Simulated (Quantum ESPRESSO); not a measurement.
# Counting the atoms in a cell of PbO

PbO in the tetragonal space group P4/nmm, with a = 4.065 Å and c = 5.474 Å. The picture shows the structure after relaxing cell and atoms with PBE in Quantum ESPRESSO.

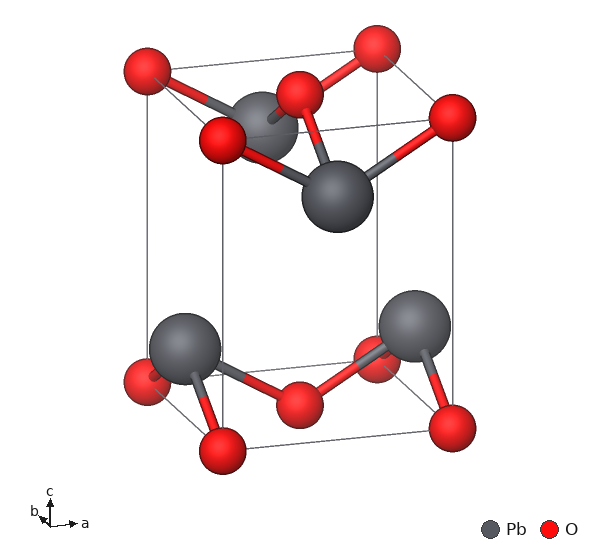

The picture shows more atoms than one cell owns: a corner is shared by eight cells, an edge by four and a face by two. That gives:

| element | place | drawn | share of each | atoms |
| --- | --- | --- | --- | --- |
| Pb | on a face | 4 | 1/2 | 2 |
| O | at a corner | 8 | 1/8 | 1 |
| O | on a face | 2 | 1/2 | 1 |

So the cell holds 2 Pb and 2 O, which is two formula units of PbO.

Its volume is 90.44 Å³ and the atoms in it weigh 446.40 u, so the density is 446.40 × 1.6605 / 90.44 = 8.20 g/cm³.

Measured cost: 8.7 min on 4 MPI ranks of Arm Neoverse V1, shared host (Quantum ESPRESSO's pw.x, cell relaxation, PBE, PbO, 4 atoms, k-mesh 6×6×4, cutoff 884.4 eV).

[This study's Quantum ESPRESSO runs used version 7.5.]
